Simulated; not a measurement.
## Run report: TiAl₂₃N₂₄, field-gradient calculation (part 1 of 3)

The run: field-gradient calculation of TiAl₂₃N₂₄ (defect cell, 48 atoms in the cell). Method and program: DFT, PBE, plane waves, PAW, spin-polarised.

The structure derives from an entry of the Crystallography Open Database. Figures and captions count atoms from 1; the log counts them from 0 in places.

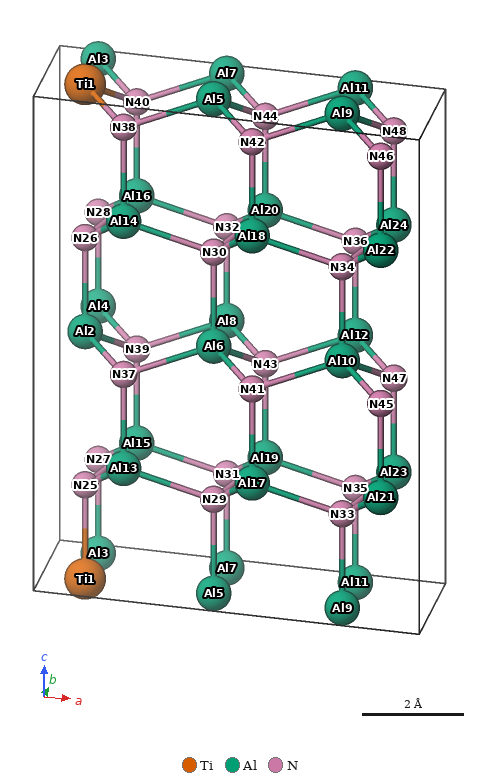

The structure (ball-and-stick view of the cell of the calculation, seen at an oblique angle; atoms are numbered from 1 in the order of the input).

### Input file
```yaml
crystal:
  lattice:
    - [9.339, 0.0, 0.0]
    - [-3.113, 5.391874164, 0.0]
    - [0.0, 0.0, 9.962]
  atoms:
    - { symbol: Ti, position: [0.1111111111, 0.3333333334, 0.0], spin: 1.0 }
    - { symbol: Al, position: [0.1111111111, 0.3333333334, 0.5] }
    - { symbol: Al, position: [0.1111111111, 0.8333333334, 0.0] }
    - { symbol: Al, position: [0.1111111111, 0.8333333334, 0.5] }
    - { symbol: Al, position: [0.4444444444, 0.3333333334, 0.0] }
    - { symbol: Al, position: [0.4444444444, 0.3333333334, 0.5] }
    - { symbol: Al, position: [0.4444444444, 0.8333333334, 0.0] }
    - { symbol: Al, position: [0.4444444444, 0.8333333334, 0.5] }
    - { symbol: Al, position: [0.7777777778, 0.3333333334, 0.0] }
    - { symbol: Al, position: [0.7777777778, 0.3333333334, 0.5] }
    - { symbol: Al, position: [0.7777777778, 0.8333333334, 0.0] }
    - { symbol: Al, position: [0.7777777778, 0.8333333334, 0.5] }
    - { symbol: Al, position: [0.2222222222, 0.1666666666, 0.25] }
    - { symbol: Al, position: [0.2222222222, 0.1666666666, 0.75] }
    - { symbol: Al, position: [0.2222222222, 0.6666666666, 0.25] }
    - { symbol: Al, position: [0.2222222222, 0.6666666666, 0.75] }
    - { symbol: Al, position: [0.5555555556, 0.1666666666, 0.25] }
    - { symbol: Al, position: [0.5555555556, 0.1666666666, 0.75] }
    - { symbol: Al, position: [0.5555555556, 0.6666666666, 0.25] }
    - { symbol: Al, position: [0.5555555556, 0.6666666666, 0.75] }
    - { symbol: Al, position: [0.8888888889, 0.1666666666, 0.25] }
    - { symbol: Al, position: [0.8888888889, 0.1666666666, 0.75] }
    - { symbol: Al, position: [0.8888888889, 0.6666666666, 0.25] }
    - { symbol: Al, position: [0.8888888889, 0.6666666666, 0.75] }
    - { symbol: "N", position: [0.1111111111, 0.3333333334, 0.19] }
    - { symbol: "N", position: [0.1111111111, 0.3333333334, 0.69] }
    - { symbol: "N", position: [0.1111111111, 0.8333333334, 0.19] }
    - { symbol: "N", position: [0.1111111111, 0.8333333334, 0.69] }
    - { symbol: "N", position: [0.4444444444, 0.3333333334, 0.19] }
    - { symbol: "N", position: [0.4444444444, 0.3333333334, 0.69] }
    - { symbol: "N", position: [0.4444444444, 0.8333333334, 0.19] }
    - { symbol: "N", position: [0.4444444444, 0.8333333334, 0.69] }
    - { symbol: "N", position: [0.7777777778, 0.3333333334, 0.19] }
    - { symbol: "N", position: [0.7777777778, 0.3333333334, 0.69] }
    - { symbol: "N", position: [0.7777777778, 0.8333333334, 0.19] }
    - { symbol: "N", position: [0.7777777778, 0.8333333334, 0.69] }
    - { symbol: "N", position: [0.2222222222, 0.1666666666, 0.44] }
    - { symbol: "N", position: [0.2222222222, 0.1666666666, 0.94] }
    - { symbol: "N", position: [0.2222222222, 0.6666666666, 0.44] }
    - { symbol: "N", position: [0.2222222222, 0.6666666666, 0.94] }
    - { symbol: "N", position: [0.5555555556, 0.1666666666, 0.44] }
    - { symbol: "N", position: [0.5555555556, 0.1666666666, 0.94] }
    - { symbol: "N", position: [0.5555555556, 0.6666666666, 0.44] }
    - { symbol: "N", position: [0.5555555556, 0.6666666666, 0.94] }
    - { symbol: "N", position: [0.8888888889, 0.1666666666, 0.44] }
    - { symbol: "N", position: [0.8888888889, 0.1666666666, 0.94] }
    - { symbol: "N", position: [0.8888888889, 0.6666666666, 0.44] }
    - { symbol: "N", position: [0.8888888889, 0.6666666666, 0.94] }
magnetization:
  spin_polarized: true
kpoints:
  mp_grid: { grid: [3, 4, 2] }
scf:
  occupations: { method: fermi_dirac, width: 0.01 }
  initial_density: { chi_scale: 0.3 }
hamiltonian:
  xc: pbe
  pseudopotentials: { kind: paw }
output:
  forces: true
  stress: true
  populations: true
  efg:
    quadrupole_moments_barn: { Ti: 0.247, Al: 0.1466, "N": 0.02044 }
    contact_densities: true
```

Machine: 4 threads of Intel Xeon (Granite Rapids), 64 GiB of memory available, shared host.

Run as:
```bash
dft run input.yaml --threads 4 --pin off --max-ram 8192MiB --backend cpu --events-out ev --progress --plain --runs-dir out
```

### The program's output
```
Engine: dft, x86_64-unknown-linux-gnu
Pseudopotentials: kind: paw
Pseudopotential: Ti, paw, valence charge 12, recommended cutoff 420 eV (normal), Ti.paw
Pseudopotential: Al, paw, valence charge 3, recommended cutoff 420 eV (normal), Al.paw
Pseudopotential: N, paw, valence charge 5, recommended cutoff 420 eV (normal), N.paw
Functional definition: PBE
  parameter kappa = 0.804
  parameter beta = 0.06672455060314922
  exchange = pbe_x(kappa = kappa, mu = beta*pi^2/3)
  correlation = pbe_c(beta = beta)
Crystal: 48 atoms, lattice volume = 501.634 Å³
Basis set: ecut = 420 eV, 9817 PW (Γ), exchange–correlation on 128×90×144 points (8 copies of the dense FFT grid, shifted against one another)
Bands: 149, of which v1, the nominal top of the filled ones, is band 101 counted from 1 (100 counted from 0)
Symmetry: 1 space group operations
Space group: P1 (ITA 1), of the structure as read, at distance tolerance 7.9e-5 Å
Magnetic group: BNS 1.1 (UNI 1), of the structure as read, at distance tolerance 7.9e-5 Å
k-points: 14 of 24 (time reversal used)
Non-local potential: Ti, projectors of the file, l = 0: 3, l = 1: 2, l = 2: 3, l = 3: 1
Non-local potential: Al, projectors of the file, l = 0: 2, l = 1: 2, l = 2: 1
Non-local potential: N, projectors of the file, l = 0: 2, l = 1: 2, l = 2: 1
PAW form: soft (Blöchl's): semilocal exchange-correlation on the pseudo side does not see the compensation charge
PAW one-centre angular grid: Ti, 590 points (default); XC on 64 Gauss nodes
PAW one-centre angular grid: Al, 110 points (default); XC on 64 Gauss nodes
PAW one-centre angular grid: N, 110 points (default); XC on 64 Gauss nodes
Initial density: superposition of atomic densities (chi_scale 0.3, normalization cell, long waves kept (reshape's long-wave potential 0.89 eV rms))
Starting moments: Σ|m| = 1 μB on 1 of 48 sites
Initial wavefunctions: pseudopotential atomic-orbital guess
Functional: x = pbe(κ = 0.804, μ = 0.2195149727645171), c = pbe(β = 0.06672455060314922)
SCF iter   1: F=—  HF=-24158.549859 eV  |F-HF|=—  |Δ(HF+E_count)|=         —  Δρ=9.29e-2 (↑9.29e-2 ↓4.22e-2)  dr2=2.10e2  dr2_m=4.11e0  M=3.039 μB ∫|m|=3.528 μB  β_m=0.30  ethr=3.10e-3  ⟨swp⟩=6.0  Hψ=18726  notcnv=0  defer=518
Mixer restart at iter 1: flushing history
preconditioner: auto → Kerker (q_TF=auto, 2.343 Å⁻¹)  [metal: Δε(μ)=0.008 eV  Ē_g=12.772 eV  σ=0.010 eV  W_gap=0.20  n_scr=102 (ndim 8)  ℏωp=23.0 eV  f_vac=0.000  D(μ)=21.16/eV (n_scr^D=172)]
spin=Collinear: Kerker preconditioning applied to the charge; magnetization (m = ρ↑ − ρ↓) channel mixes plain (no charge-response kernel on spin).
SCF iter   2: F=—  HF=-24152.918107 eV  |F-HF|=—  |Δ(HF+E_count)|=    5.63e0  Δρ=3.44e-2 (↑2.79e-2 ↓3.44e-2)  dr2=5.16e1  dr2_m=1.67e-1  M=1.001 μB ∫|m|=1.405 μB  β_m=0.39  ethr=3.10e-3  ⟨swp⟩=3.3  Hψ=8074  notcnv=0  defer=1163
SCF iter   3: F=—  HF=-24146.201971 eV  |F-HF|=—  |Δ(HF+E_count)|=    6.72e0  Δρ=1.81e-2 (↑1.59e-2 ↓1.81e-2)  dr2=1.94e1  dr2_m=5.72e-2  M=1.000 μB ∫|m|=1.144 μB  β_m=0.49  ethr=3.10e-3  ⟨swp⟩=3.0  Hψ=7873  notcnv=0  defer=1215
SCF iter   4: F=—  HF=-24142.768228 eV  |F-HF|=—  |Δ(HF+E_count)|=    3.43e0  Δρ=7.17e-3 (↑7.17e-3 ↓6.94e-3)  dr2=5.52e0  dr2_m=1.83e-3  M=1.000 μB ∫|m|=1.078 μB  β_m=0.63  ethr=3.10e-3  ⟨swp⟩=3.5  Hψ=6350  notcnv=0  defer=1207
SCF iter   5: F=—  HF=-24142.472430 eV  |F-HF|=—  |Δ(HF+E_count)|=   2.96e-1  Δρ=4.05e-3 (↑3.49e-3 ↓4.05e-3)  dr2=1.95e0  dr2_m=7.80e-3  M=1.000 μB ∫|m|=1.071 μB  β_m=0.81  ethr=2.74e-3  ⟨swp⟩=2.3  Hψ=5005  notcnv=0  defer=1197
SCF iter   6: F=—  HF=-24142.073334 eV  |F-HF|=—  |Δ(HF+E_count)|=   3.99e-1  Δρ=4.94e-3 (↑4.94e-3 ↓2.49e-3)  dr2=7.45e-1  dr2_m=1.28e-2  M=1.000 μB ∫|m|=1.088 μB  β_m=0.74  ethr=9.72e-4  ⟨swp⟩=2.8  Hψ=7574  notcnv=0  defer=1192
SCF iter   7: F=—  HF=-24142.067788 eV  |F-HF|=—  |Δ(HF+E_count)|=   5.55e-3  Δρ=3.90e-3 (↑3.90e-3 ↓1.33e-3)  dr2=4.69e-1  dr2_m=1.19e-2  M=1.000 μB ∫|m|=1.083 μB  β_m=0.76  ethr=3.71e-4  ⟨swp⟩=2.0  Hψ=4671  notcnv=0  defer=1195
SCF iter   8: F=—  HF=-24142.033589 eV  |F-HF|=—  |Δ(HF+E_count)|=   3.42e-2  Δρ=2.36e-3 (↑2.36e-3 ↓9.22e-4)  dr2=1.51e-1  dr2_m=7.17e-3  M=1.000 μB ∫|m|=1.083 μB  β_m=0.80  ethr=2.33e-4  ⟨swp⟩=2.8  Hψ=4738  notcnv=0  defer=1193
preconditioner: auto → Resta (q_TF=auto, 2.343 Å⁻¹)  ε∞=4.2  [insulator: Δε(μ)=0.057 eV  Ē_g=12.856 eV  σ=0.010 eV  W_gap=0.89  n_scr=102 (ndim 8)  ℏωp=23.0 eV  f_vac=0.000  D(μ)=2.37/eV (n_scr^D=4)  ε∞_Penn≈4.2]
spin=Collinear: Resta preconditioning applied to the charge; magnetization (m = ρ↑ − ρ↓) channel mixes plain (no charge-response kernel on spin).
SCF iter   9: F=—  HF=-24141.998709 eV  |F-HF|=—  |Δ(HF+E_count)|=   3.49e-2  Δρ=6.38e-4 (↑6.38e-4 ↓5.85e-4)  dr2=8.31e-3  dr2_m=1.49e-4  M=0.994 μB ∫|m|=1.075 μB  β_m=0.86  ethr=7.49e-5  ⟨swp⟩=3.3  Hψ=5155  notcnv=0  defer=1193
SCF iter  10: F=—  HF=-24141.999247 eV  |F-HF|=—  |Δ(HF+E_count)|=   5.38e-4  Δρ=5.04e-4 (↑5.04e-4 ↓2.76e-4)  dr2=4.02e-3  dr2_m=1.82e-4  M=0.986 μB ∫|m|=1.068 μB  β_m=0.80  ethr=4.13e-6  ⟨swp⟩=2.5  Hψ=7056  notcnv=0  defer=1189
SCF iter  11: F=—  HF=-24141.998652 eV  |F-HF|=—  |Δ(HF+E_count)|=   5.96e-4  Δρ=4.07e-4 (↑4.07e-4 ↓1.21e-4)  dr2=1.97e-3  dr2_m=1.53e-4  M=0.997 μB ∫|m|=1.080 μB  β_m=0.68  ethr=2.00e-6  ⟨swp⟩=3.0  Hψ=7280  notcnv=0  defer=1189
SCF iter  12: F=—  HF=-24141.998747 eV  |F-HF|=—  |Δ(HF+E_count)|=   9.53e-5  Δρ=1.22e-4 (↑1.22e-4 ↓4.98e-5)  dr2=1.85e-4  dr2_m=1.20e-5  M=0.995 μB ∫|m|=1.078 μB  β_m=0.73  ethr=9.80e-7  ⟨swp⟩=2.0  Hψ=7112  notcnv=0  defer=1189
SCF iter  13: F=—  HF=-24141.998758 eV  |F-HF|=—  |Δ(HF+E_count)|=   1.12e-5  Δρ=2.86e-5 (↑2.86e-5 ↓1.77e-5)  dr2=7.09e-6  dr2_m=7.65e-7  M=0.994 μB ∫|m|=1.077 μB  β_m=0.77  ethr=9.22e-8  ⟨swp⟩=2.0  Hψ=6978  notcnv=0  defer=1189
SCF iter  14: F=—  HF=-24141.995570 eV  |F-HF|=—  |Δ(HF+E_count)|=   3.19e-3  Δρ=1.95e-5 (↑1.95e-5 ↓6.54e-6)  dr2=1.22e-6  dr2_m=4.41e-7  M=0.994 μB ∫|m|=1.077 μB  β_m=0.88  ethr=3.53e-9  ⟨swp⟩=2.0  Hψ=6994  notcnv=0  defer=1189
SCF iter  15: F=—  HF=-24141.995571 eV  |F-HF|=—  |Δ(HF+E_count)|=   1.32e-6  Δρ=1.35e-5 (↑1.35e-5 ↓4.65e-6)  dr2=7.51e-7  dr2_m=2.07e-7  M=0.994 μB ∫|m|=1.077 μB  β_m=0.94  ethr=6.05e-10  ⟨swp⟩=2.0  Hψ=6987  notcnv=0  defer=1189
SCF iter  16: F=—  HF=-24141.995572 eV  |F-HF|=—  |Δ(HF+E_count)|=   7.27e-7  Δρ=8.44e-6 (↑8.44e-6 ↓5.96e-6)  dr2=6.49e-7  dr2_m=4.76e-8  M=0.994 μB ∫|m|=1.077 μB  β_m=0.88  ethr=3.74e-10  ⟨swp⟩=2.0  Hψ=6995  notcnv=0  defer=1189
SCF iter  17: F=—  HF=-24141.995572 eV  |F-HF|=—  |Δ(HF+E_count)|=   8.46e-8  Δρ=4.04e-6 (↑4.04e-6 ↓2.29e-6)  dr2=9.54e-8  dr2_m=1.46e-8  M=0.994 μB ∫|m|=1.077 μB  β_m=0.94  ethr=3.23e-10  ⟨swp⟩=2.0  Hψ=6987  notcnv=0  defer=1189
SCF iter  18: F=—  HF=-24141.995572 eV  |F-HF|=—  |Δ(HF+E_count)|=   7.33e-8  Δρ=2.54e-6 (↑2.54e-6 ↓1.02e-6)  dr2=3.44e-8  dr2_m=7.05e-9  M=0.994 μB ∫|m|=1.077 μB  β_m=0.97  ethr=4.74e-11  ⟨swp⟩=2.0  Hψ=6995  notcnv=0  defer=1189
SCF iter  19: F=—  HF=-24141.995572 eV  |F-HF|=—  |Δ(HF+E_count)|=   2.54e-8  Δρ=4.74e-6 (↑4.74e-6 ↓7.67e-7)  dr2=5.82e-8  dr2_m=2.58e-8  M=0.994 μB ∫|m|=1.077 μB  β_m=0.98  ethr=1.71e-11  ⟨swp⟩=14.0  Hψ=29478  notcnv=0
SCF iter  20: F=—  HF=-24141.995572 eV  |F-HF|=—  |Δ(HF+E_count)|=   9.57e-9  Δρ=3.91e-6 (↑3.91e-6 ↓4.14e-7)  dr2=4.49e-8  dr2_m=1.76e-8  M=0.994 μB ∫|m|=1.077 μB  β_m=0.99  ethr=1.71e-11  ⟨swp⟩=3.0  Hψ=9908  notcnv=0
SCF iter  21: F=—  HF=-24141.995572 eV  |F-HF|=—  |Δ(HF+E_count)|=   1.37e-8  Δρ=1.66e-6 (↑1.66e-6 ↓5.15e-7)  dr2=1.10e-8  dr2_m=2.98e-9  M=0.994 μB ∫|m|=1.077 μB  β_m=0.93  ethr=1.71e-11  ⟨swp⟩=3.0  Hψ=9985  notcnv=0
SCF iter  22: F=-24141.995572 eV  HF=-24141.995572 eV  |F-HF|=3.78e-9  |Δ(HF+E_count)|=   2.14e-9  Δρ=7.73e-7 (↑7.73e-7 ↓4.51e-7)  dr2=5.23e-9  dr2_m=4.49e-10  M=0.994 μB ∫|m|=1.077 μB  ethr=5.49e-12  ⟨swp⟩=3.2  Hψ=10463  notcnv=0
SCF 1 converged in 22 iterations: F = -24141.995572 eV  dr2 = 5.23e-9
  greatest PAW one-centre occupation: 0.999 electrons in one spin orbital (limit 2), on the Ti atom at site 0 (counted from 0), in its partial waves of l = 0
```

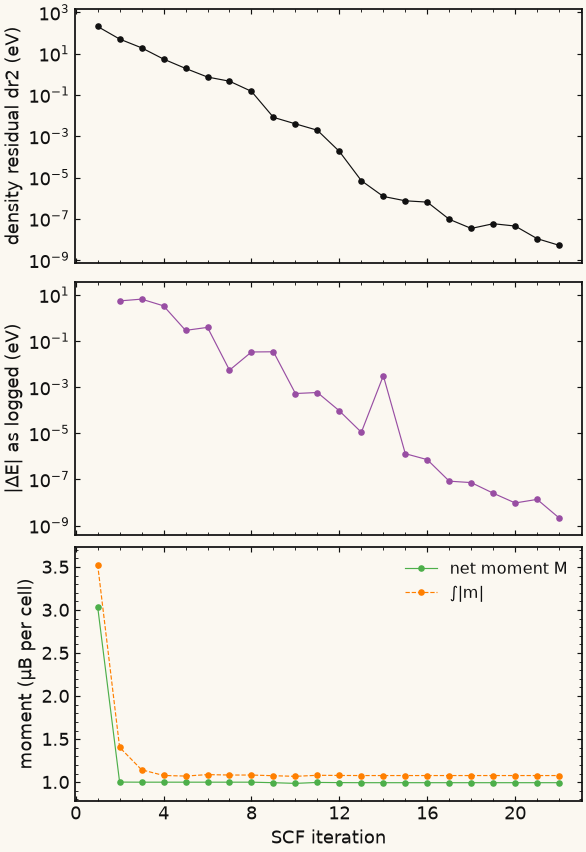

Convergence of the self-consistent field: density residual dr2, size of the energy change and magnetic moment against the SCF iteration. The residual falls almost steadily, with no more than small rises. The net moment goes from 3.0 to 1.0 μB per cell.

```
SCF converged after 22 iterations
Magnetization: 0.9937 μB (100.9969 up, 100.0031 down)
Absolute magnetization: 1.0774 μB (∫|ρ↑−ρ↓|, with the PAW one-centre terms)
Spin contamination: 0.0045 ħ² per cell (⟨S²⟩ above its minimum at these occupations)
```

Cost: the run behind this (48 atoms in its input) took 90 s of wall time on 4 threads of Intel Xeon 6975P-C (Granite Rapids). The machine was shared, so the time is rough. The program was a development build.
